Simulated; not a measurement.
Elastic-constant calculation, with input and output: TaRu

System: TaRu (2 atoms in the cell).
Method: DFT, PBEsol, PAW with the program's default frozen-core files, scalar-relativistic; elastic constants from stresses of strained cells, no spin polarisation.

The structure derives from an entry of the Crystallography Open Database. It belongs to a series of runs on one base structure; here: under 2 GPa.

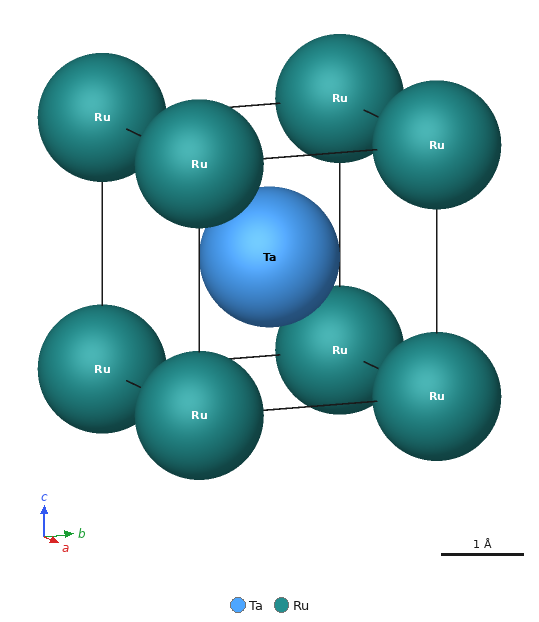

**Figure 1.** The structure as given in the input (spheres-only view of the cell of the calculation, seen slightly off an axis).

### Summary

| quantity | value |
| --- | --- |
| outcome | converged |
| space group (tolerance 0.01 Å) | Pm-3m (221) |
| electrons treated | 29 |
| free energy | −15623.5638 eV |
| Fermi energy | 22.211 eV |
| pressure | 2.00 GPa |
| largest force (length of the vector) | under 0.001 eV/Å |
| hardware | 1 thread of Arm Neoverse V2, 24 GiB of memory available, shared host |
| wall time | 59 s |
| peak memory | 0.6 GiB |

Spin–orbit coupling is left out, which matters for Ta.

### The input
```yaml
crystal:
  lattice:
    - [3.13321826815, 0.0, 0.0]
    - [0.0, 3.13321826815, 0.0]
    - [0.0, 0.0, 3.13321826815]
  atoms:
    - { symbol: Ta, position: [0.5, 0.5, 0.5] }
    - { symbol: Ru, position: [0.0, 0.0, 0.0] }
kpoints:
  mp_grid: { grid: [16, 16, 16] }
scf:
  occupations: { method: fermi_dirac, width: 0.1 }
hamiltonian:
  xc: pbesol
  pseudopotentials: { kind: paw }
elastic:
  mode: relaxed_ion
  stencil: two_point
  amplitude: 0.005
```

Run as:
```bash
dft run input.yaml --threads 1 --pin off --max-ram 3072MiB --backend cpu --events-out ev --progress --plain --runs-dir out
```

### What the program printed
```
Engine: dft, aarch64-unknown-linux-gnu
Pseudopotentials: kind: paw
Pseudopotential: Ta, paw, valence charge 13, recommended cutoff 420 eV (normal), Ta.paw
Pseudopotential: Ru, paw, valence charge 16, recommended cutoff 420 eV (normal), Ru.paw
Functional definition: PBEsol
  exchange = pbesol_x
  correlation = pbesol_c
Crystal: 2 atoms, lattice volume = 30.759 Å³
Basis set: ecut = 420 eV, 619 PW (Γ), exchange–correlation on 48×48×48 points (8 copies of the dense FFT grid, shifted against one another)
Bands: 19, of which v1, the nominal top of the filled ones, is band 15 counted from 1 (14 counted from 0)
Symmetry: 48 space group operations
Space group: Pm-3m (ITA 221), of the structure as read, at distance tolerance 3.1e-5 Å
k-points: 165 of 4096
Non-local potential: Ta, projectors of the file, l = 0: 3, l = 1: 2, l = 2: 2, l = 3: 1
Non-local potential: Ru, projectors of the file, l = 0: 3, l = 1: 2, l = 2: 2, l = 3: 1
PAW form: soft (Blöchl's): semilocal exchange-correlation on the pseudo side does not see the compensation charge
PAW frozen core: Ta, regenerated for the run's functional, and the local potential with it (the file was generated under x = pbe(κ = 0.804, μ = 0.2195149727645171), c = pbe(β = 0.06672455060314922))
PAW frozen core: Ru, regenerated for the run's functional, and the local potential with it (the file was generated under x = pbe(κ = 0.804, μ = 0.2195149727645171), c = pbe(β = 0.06672455060314922))
PAW one-centre angular grid: Ta, 590 points (default); XC on 64 Gauss nodes
PAW one-centre angular grid: Ru, 590 points (default); XC on 64 Gauss nodes
Initial density: superposition of atomic densities (neutral atoms: chi_scale 0, normalization atom), corrected by the library's trained network
Initial wavefunctions: pseudopotential atomic-orbital guess
Functional: x = pbesol(κ = 0.804, μ = 0.12345679012345678), c = pbesol(β = 0.046)
SCF iter   1: F=—  HF=-15623.573080 eV  |F-HF|=—  |Δ(HF+E_count)|=         —  Δρ=1.39e-2  dr2=8.75e-2  ethr=1.77e-3  ⟨swp⟩=5.1  Hψ=13402  notcnv=0
preconditioner: auto → none  [metal: Δε(μ)=0.004 eV  Ē_g=5.741 eV  σ=0.100 eV  W_gap=0.01  n_scr=6 (ndim 8)  ℏωp=24.1 eV  f_vac=0.000  D(μ)=2.78/eV (n_scr^D=32)  sad-step TF]
SCF iter   2: F=—  HF=-15623.567927 eV  |F-HF|=—  |Δ(HF+E_count)|=   5.15e-3  Δρ=8.64e-3  dr2=3.90e-2  ethr=3.02e-4  ⟨swp⟩=1.0  Hψ=4455  notcnv=0
SCF iter   3: F=—  HF=-15623.563942 eV  |F-HF|=—  |Δ(HF+E_count)|=   3.99e-3  Δρ=1.73e-3  dr2=1.11e-3  ethr=1.34e-4  ⟨swp⟩=1.0  Hψ=3142  notcnv=0
SCF iter   4: F=—  HF=-15623.563767 eV  |F-HF|=—  |Δ(HF+E_count)|=   1.75e-4  Δρ=3.02e-4  dr2=1.15e-5  ethr=3.82e-6  ⟨swp⟩=2.2  Hψ=5088  notcnv=0
SCF iter   5: F=—  HF=-15623.563764 eV  |F-HF|=—  |Δ(HF+E_count)|=   3.19e-6  Δρ=2.95e-5  dr2=3.17e-7  ethr=3.98e-8  ⟨swp⟩=2.9  Hψ=6273  notcnv=0
SCF iter   6: F=—  HF=-15623.563762 eV  |F-HF|=—  |Δ(HF+E_count)|=   1.56e-6  Δρ=3.64e-6  dr2=4.82e-9  ethr=1.09e-9  ⟨swp⟩=1.6  Hψ=3466  notcnv=0
SCF iter   7: F=—  HF=-15623.563762 eV  |F-HF|=—  |Δ(HF+E_count)|=  4.91e-10  Δρ=3.19e-7  dr2=2.78e-11  ethr=1.66e-11  ⟨swp⟩=2.0  Hψ=4183  notcnv=0
SCF iter   8: F=—  HF=-15623.563762 eV  |F-HF|=—  |Δ(HF+E_count)|=  1.46e-11  Δρ=6.01e-8  dr2=1.47e-12  ethr=9.59e-14 (applied; sched 1.00e-12)  ⟨swp⟩=1.9  Hψ=4701  notcnv=0
SCF iter   9: F=-15623.563762 eV  HF=-15623.563762 eV  |F-HF|=1.82e-12  |Δ(HF+E_count)|=    0.00e0  Δρ=2.86e-9  dr2=6.31e-16  ethr=1.00e-12  ⟨swp⟩=4.5  Hψ=11220  notcnv=0
SCF 1 converged in 9 iterations: F = -15623.563762 eV  dr2 = 6.31e-16
  greatest PAW one-centre occupation: 1.000 electrons in one spin orbital (limit 2), on the Ta atom at site 0 (counted from 0), in its partial waves of l = 0
Crystal: 2 atoms, lattice volume = 30.605 Å³
Symmetry: 16 space group operations
k-points: 405 of 4096
Initial density: handed on by an earlier stage of this run
Initial wavefunctions: those handed on with the density
iter 1 solved again at ethr=6.52e-6 eV; its pass at ethr=3.10e-3 eV (dr2=1.89e-3 eV) is discarded
SCF iter   1: F=—  HF=-15623.561624 eV  |F-HF|=—  |Δ(HF+E_count)|=         —  Δρ=1.97e-3  dr2=1.73e-3  ethr=6.52e-6  ⟨swp⟩=2.1  Hψ=40119  notcnv=0
preconditioner: auto → none  [metal: Δε(μ)=0.003 eV  Ē_g=5.778 eV  σ=0.100 eV  W_gap=0.01  n_scr=6 (ndim 8)  ℏωp=24.2 eV  f_vac=0.000  D(μ)=2.76/eV (n_scr^D=32)]
SCF iter   2: F=—  HF=-15623.561458 eV  |F-HF|=—  |Δ(HF+E_count)|=   1.66e-4  Δρ=7.32e-4  dr2=2.41e-4  ethr=5.95e-6  ⟨swp⟩=1.0  Hψ=7698  notcnv=0
SCF iter   3: F=—  HF=-15623.561428 eV  |F-HF|=—  |Δ(HF+E_count)|=   3.03e-5  Δρ=2.30e-4  dr2=2.01e-5  ethr=8.32e-7  ⟨swp⟩=1.0  Hψ=7699  notcnv=0
SCF iter   4: F=—  HF=-15623.561423 eV  |F-HF|=—  |Δ(HF+E_count)|=   4.16e-6  Δρ=5.33e-5  dr2=4.02e-7  ethr=6.92e-8  ⟨swp⟩=2.5  Hψ=10187  notcnv=0
SCF iter   5: F=—  HF=-15623.561422 eV  |F-HF|=—  |Δ(HF+E_count)|=   1.20e-6  Δρ=9.76e-6  dr2=1.99e-8  ethr=1.38e-9  ⟨swp⟩=2.0  Hψ=13562  notcnv=0
SCF iter   6: F=—  HF=-15623.561422 eV  |F-HF|=—  |Δ(HF+E_count)|=   5.38e-9  Δρ=1.64e-6  dr2=5.05e-10  ethr=6.87e-11  ⟨swp⟩=2.7  Hψ=13700  notcnv=0
SCF iter   7: F=—  HF=-15623.561422 eV  |F-HF|=—  |Δ(HF+E_count)|=  1.24e-10  Δρ=4.42e-7  dr2=3.93e-11  ethr=1.74e-12  ⟨swp⟩=2.7  Hψ=12911  notcnv=0
SCF iter   8: F=—  HF=-15623.561422 eV  |F-HF|=—  |Δ(HF+E_count)|=    0.00e0  Δρ=9.81e-8  dr2=2.75e-12  ethr=1.36e-13 (applied; sched 1.00e-12)  ⟨swp⟩=2.4  Hψ=13093  notcnv=0
SCF iter   9: F=—  HF=-15623.561422 eV  |F-HF|=—  |Δ(HF+E_count)|=  9.09e-12  Δρ=2.30e-8  dr2=1.54e-13  ethr=9.49e-15 (applied; sched 1.00e-12)  ⟨swp⟩=2.5  Hψ=13413  notcnv=0
SCF iter  10: F=-15623.561422 eV  HF=-15623.561422 eV  |F-HF|=3.64e-12  |Δ(HF+E_count)|=  1.82e-12  Δρ=4.09e-9  dr2=5.28e-15  ethr=1.00e-12  ⟨swp⟩=4.0  Hψ=24187  notcnv=0
SCF 2 converged in 10 iterations: F = -15623.561422 eV  dr2 = 5.28e-15
Crystal: 2 atoms, lattice volume = 30.913 Å³
iter 1 solved again at ethr=1.92e-9 eV; its pass at ethr=3.10e-3 eV (dr2=5.57e-7 eV) is discarded
SCF iter   1: F=—  HF=-15623.565286 eV  |F-HF|=—  |Δ(HF+E_count)|=         —  Δρ=1.64e-4  dr2=5.41e-7  ethr=1.92e-9  ⟨swp⟩=2.1  Hψ=38880  notcnv=0
preconditioner: auto → none  [metal: Δε(μ)=0.001 eV  Ē_g=5.718 eV  σ=0.100 eV  W_gap=0.00  n_scr=6 (ndim 8)  ℏωp=24.1 eV  f_vac=0.000  D(μ)=2.80/eV (n_scr^D=32)]
SCF iter   2: F=—  HF=-15623.565283 eV  |F-HF|=—  |Δ(HF+E_count)|=   3.35e-6  Δρ=7.76e-5  dr2=5.03e-8  ethr=1.87e-9  ⟨swp⟩=2.1  Hψ=12544  notcnv=0
SCF iter   3: F=—  HF=-15623.565283 eV  |F-HF|=—  |Δ(HF+E_count)|=   2.24e-7  Δρ=2.79e-5  dr2=6.39e-9  ethr=1.73e-10  ⟨swp⟩=1.0  Hψ=7709  notcnv=0
SCF iter   4: F=—  HF=-15623.565283 eV  |F-HF|=—  |Δ(HF+E_count)|=   3.32e-8  Δρ=2.43e-6  dr2=1.24e-10  ethr=2.20e-11  ⟨swp⟩=1.2  Hψ=8154  notcnv=0
SCF iter   5: F=—  HF=-15623.565283 eV  |F-HF|=—  |Δ(HF+E_count)|=  2.31e-10  Δρ=1.29e-7  dr2=1.68e-12  ethr=4.29e-13 (applied; sched 1.00e-12)  ⟨swp⟩=2.1  Hψ=11778  notcnv=0
SCF iter   6: F=-15623.565283 eV  HF=-15623.565283 eV  |F-HF|=0.00e0  |Δ(HF+E_count)|=  3.64e-12  Δρ=1.51e-8  dr2=4.40e-14  ethr=1.00e-12  ⟨swp⟩=4.3  Hψ=27701  notcnv=0
SCF 3 converged in 6 iterations: F = -15623.565283 eV  dr2 = 4.40e-14
Symmetry: 8 space group operations
k-points: 657 of 4096
iter 1 solved again at ethr=1.72e-7 eV; its pass at ethr=3.10e-3 eV (dr2=4.97e-5 eV) is discarded
SCF iter   1: F=—  HF=-15623.563551 eV  |F-HF|=—  |Δ(HF+E_count)|=         —  Δρ=5.64e-4  dr2=3.49e-5  ethr=1.72e-7  ⟨swp⟩=3.0  Hψ=68083  notcnv=0
preconditioner: auto → none  [metal: Δε(μ)=0.001 eV  Ē_g=5.751 eV  σ=0.100 eV  W_gap=0.00  n_scr=6 (ndim 8)  ℏωp=24.1 eV  f_vac=0.000  D(μ)=2.79/eV (n_scr^D=32)]
SCF iter   2: F=—  HF=-15623.563541 eV  |F-HF|=—  |Δ(HF+E_count)|=   1.07e-5  Δρ=2.43e-4  dr2=5.77e-6  ethr=1.20e-7  ⟨swp⟩=1.0  Hψ=12492  notcnv=0
SCF iter   3: F=—  HF=-15623.563539 eV  |F-HF|=—  |Δ(HF+E_count)|=   1.46e-6  Δρ=2.23e-5  dr2=4.32e-8  ethr=1.99e-8  ⟨swp⟩=1.1  Hψ=12886  notcnv=0
SCF iter   4: F=—  HF=-15623.563539 eV  |F-HF|=—  |Δ(HF+E_count)|=   5.89e-7  Δρ=1.68e-6  dr2=5.08e-10  ethr=1.49e-10  ⟨swp⟩=2.2  Hψ=20515  notcnv=0
SCF iter   5: F=—  HF=-15623.563539 eV  |F-HF|=—  |Δ(HF+E_count)|=  7.64e-11  Δρ=4.93e-7  dr2=2.00e-11  ethr=1.75e-12  ⟨swp⟩=2.6  Hψ=23112  notcnv=0
SCF iter   6: F=—  HF=-15623.563539 eV  |F-HF|=—  |Δ(HF+E_count)|=    0.00e0  Δρ=9.11e-8  dr2=7.89e-13  ethr=6.91e-14 (applied; sched 1.00e-12)  ⟨swp⟩=2.5  Hψ=20194  notcnv=0
SCF iter   7: F=-15623.563539 eV  HF=-15623.563539 eV  |F-HF|=1.82e-12  |Δ(HF+E_count)|=  1.82e-12  Δρ=1.82e-8  dr2=5.06e-14  ethr=1.00e-12  ⟨swp⟩=4.2  Hψ=44958  notcnv=0
SCF 4 converged in 7 iterations: F = -15623.563539 eV  dr2 = 5.06e-14
iter 1 solved again at ethr=5.18e-10 eV; its pass at ethr=3.10e-3 eV (dr2=1.50e-7 eV) is discarded
SCF iter   1: F=—  HF=-15623.563542 eV  |F-HF|=—  |Δ(HF+E_count)|=         —  Δρ=7.82e-5  dr2=1.46e-7  ethr=5.18e-10  ⟨swp⟩=2.3  Hψ=63516  notcnv=0
SCF iter   2: F=—  HF=-15623.563539 eV  |F-HF|=—  |Δ(HF+E_count)|=   3.21e-6  Δρ=3.83e-5  dr2=1.61e-8  ethr=5.02e-10  ⟨swp⟩=1.0  Hψ=12495  notcnv=0
SCF iter   3: F=—  HF=-15623.563539 eV  |F-HF|=—  |Δ(HF+E_count)|=   9.68e-8  Δρ=8.49e-6  dr2=1.44e-9  ethr=5.56e-11  ⟨swp⟩=1.0  Hψ=12557  notcnv=0
SCF iter   4: F=—  HF=-15623.563539 eV  |F-HF|=—  |Δ(HF+E_count)|=   4.73e-9  Δρ=7.68e-7  dr2=2.89e-11  ethr=4.95e-12  ⟨swp⟩=2.2  Hψ=21487  notcnv=0
SCF iter   5: F=—  HF=-15623.563539 eV  |F-HF|=—  |Δ(HF+E_count)|=  3.46e-11  Δρ=1.42e-7  dr2=1.12e-12  ethr=9.97e-14 (applied; sched 1.00e-12)  ⟨swp⟩=2.3  Hψ=19479  notcnv=0
SCF iter   6: F=-15623.563539 eV  HF=-15623.563539 eV  |F-HF|=0.00e0  |Δ(HF+E_count)|=  9.09e-12  Δρ=1.44e-8  dr2=3.73e-14  ethr=1.00e-12  ⟨swp⟩=4.8  Hψ=46293  notcnv=0
SCF 5 converged in 6 iterations: F = -15623.563539 eV  dr2 = 3.73e-14
SCF converged after 9 iterations
Free energy (F): -15623.563762 eV
Harris-Foulkes:  -15623.563762 eV  (|F-HF|=1.82e-12)
Internal energy: -15623.474552 eV  (E = F + TS)
E sigma→0 (E₀):  -15623.519157 eV
Entropy (-TS):   -0.089210 eV (-44.605 meV/atom)
Fermi energy:    22.210979 eV
--- Per-component energies (eV) ---
  E_band       = -156.594538
  E_kinetic    = 882.549031
  E_local      = -1883.698379  (includes V_loc(G=0)·N_el)
  E_nonlocal   = 362.504890
  E_hartree    = 631.933797
  E_xc         = -407.364815
  E_vxc        = -443.664919  (∫ρ·V_xc dr)
  E_paw        = -11672.347928  (= ΣΔE_a)
  E_vpaw       = -338.152663  (= ΣTr[D̂ρ^β])
  E_aug_tail   = -0.000091  (compensation charges beyond the density's cutoff)
  E_ewald      = -3537.517999
  E_core_change = 0.466942  (= ΣΔE_core)
  E_smearing   = -0.089210  (= −TS)
  E_closure    = -0.000000  (closes the sum)
  Σ components = -15623.563762   (vs F -15623.563762, Δ=0.00e0)
--- Forces (eV/Å), atoms counted from 1 ---
  atom   1  Ta     0.00000000    -0.00000000     0.00000000
  atom   2  Ru    -0.00000000    -0.00000000    -0.00000000
  max |Σ_I F_I| component: 2.35e-29 eV/Å
--- Stress (GPa, compression-positive) ---
        2.000556       0.000000       0.000000
       -0.000000       2.000556       0.000000
        0.000000       0.000000       2.000556
  P = ⅓ Tr σ = 2.0006 GPa (20.006 kbar)
--- Band table (eV; the first three rows and the last of 165) ---
  k-point 0: bands = ["-50.9579", "-46.2756", "-20.9662", "-20.9662", "-20.9662", "-12.6336", "-12.6336", "-12.6336", "13.1314", "15.9710", "15.9710", "19.7179", "19.7179", "19.7179", "23.2526", "23.2526", "26.5055", "26.5055", "26.5055"]
  k-point 1: bands = ["-50.9575", "-46.2752", "-20.9704", "-20.9654", "-20.9654", "-12.6489", "-12.6337", "-12.6337", "13.2229", "16.0163", "16.0431", "19.7096", "19.7096", "19.7482", "23.1425", "23.2916", "26.1675", "26.1675", "26.4393"]
  k-point 2: bands = ["-50.9562", "-46.2741", "-20.9823", "-20.9629", "-20.9629", "-12.6923", "-12.6341", "-12.6341", "13.4918", "16.1513", "16.2499", "19.6886", "19.6886", "19.8370", "22.8278", "23.4006", "25.4266", "25.4266", "26.2495"]
  k-point 164: bands = ["-50.9292", "-46.2330", "-21.0567", "-21.0567", "-21.0567", "-12.9533", "-12.9533", "-12.9533", "18.3185", "18.3185", "18.3185", "19.1094", "19.1094", "19.1094", "21.9326", "21.9326", "26.7164", "26.7164", "29.4765"]
--- Elastic constants: 2 strain directions × 2 members + reference (group order 48) ---
  dense FFT box of the reference and of every strained cell: 24×24×24
  strains applied: 11, 23; error gains: componentwise 1.00 (the most a stress slope's error grows in a printed constant), spectral 1.73 (1 for all six strains in a standard setting)
  C = ∂σ_k/∂η_j (tension-positive GPa; Voigt order 11 22 33 23 13 12):
       170.665    333.287    333.287     -0.000     -0.000     -0.000
       333.287    170.665    333.287     -0.000     -0.000     -0.000
       333.287    333.287    170.665     -0.000     -0.000     -0.000
         0.000     -0.000     -0.000     91.860      0.000      0.000
         0.000      0.000     -0.000      0.000     91.860      0.000
         0.000     -0.000      0.000      0.000     -0.000     91.860
  reference stress σ⁰ (GPa):     -2.001     -2.001     -2.001     -0.000     -0.000      0.000
  C* (energy form; C + prestress term) asymmetry max|C*_kj − C*_jk| = 1.705e-13 GPa — a small one proves nothing (zero by symmetry where the batch's group is 432, −43m or m−3m); a large one is finite-difference/SCF noise where every solve meets its electron count
  moduli (Voigt/Reuss/Hill, GPa): K = 279.08/279.08/279.08   G = 22.59/620.24/321.42   E = 696.76   ν = 0.084
  mechanically stable: NO (min eigenvalue of sym C = -162.62 GPa)
  strain η (Voigt 11):  stress-route row diagonal C_11 = 170.66 GPa, energy-path curvature d²(F+E_count+ΔE)/dδ²/Ω₀ = 170.03 GPa
         δ    σ_11 (GPa)             F (eV)   n_scf  n_hpsi   n_pw
    -5.000e-3      -2.8873      -15623.5614223      10  161787    624   relax 0 steps, max|allowed force component| 1.11e-28 eV/Å
     5.000e-3      -1.1806      -15623.5652829       6  112008    624   relax 0 steps, max|allowed force component| 1.07e-28 eV/Å
  strain η (Voigt 23):  stress-route row diagonal C_44 = 91.86 GPa, energy-path curvature d²(F+E_count+ΔE)/dδ²/Ω₀ = 92.88 GPa
         δ    σ_23 (GPa)             F (eV)   n_scf  n_hpsi   n_pw
    -5.000e-3      -0.4593      -15623.5635387       7  210714    624   relax 0 steps, max|allowed force component| 3.16e-30 eV/Å
     5.000e-3       0.4593      -15623.5635387       6  184275    624   relax 0 steps, max|allowed force component| 3.16e-30 eV/Å
```

### File elastic.tsv
```
# convention: tension-positive GPa; Voigt order 11 22 33 23 13 12; engineering shear strains; stresses and constants hold the Pulay correction, whose part of sigma0, of c and of each member's stress the lines and columns named pulay_correction_..._gpa give (of
# sigma0_gpa = -2.0005558149e0 -2.0005558149e0 -2.0005558149e0 -0.0000000000e0 -0.0000000000e0 1.8528889464e-16
# pulay_correction_sigma0_gpa = -5.7873290577e-2 -5.7873290577e-2 -5.7873290577e-2 2.2618273272e-20 -0.0000000000e0 2.2618273272e-20
# c_energy_asymmetry_gpa = 1.7053025658e-13
# group_order = 48
# error_gain_componentwise = 1.0000000000e0	error_gain_spectral = 1.7320508076e0
# k_voigt_gpa = 2.7907959278e2	k_reuss_gpa = 2.7907959278e2	k_hill_gpa = 2.7907959278e2
# g_voigt_gpa = 2.2591800564e1	g_reuss_gpa = 6.2024251386e2	g_hill_gpa = 3.2141715721e2
# youngs_gpa = 6.9676311954e2	poisson = 8.3892231481e-2
# min_eigenvalue_gpa = -1.6262220023e2	stable = false
# k	c_k1_gpa	c_k2_gpa	c_k3_gpa	c_k4_gpa	c_k5_gpa	c_k6_gpa	c_energy_k1_gpa	c_energy_k2_gpa	c_energy_k3_gpa	c_energy_k4_gpa	c_energy_k5_gpa	c_energy_k6_gpa	pulay_correction_c_k1_gpa	pulay_correction_c_k2_gpa	pulay_correction_c_k3_gpa	pulay_correction_c_k4_gpa	pu
```
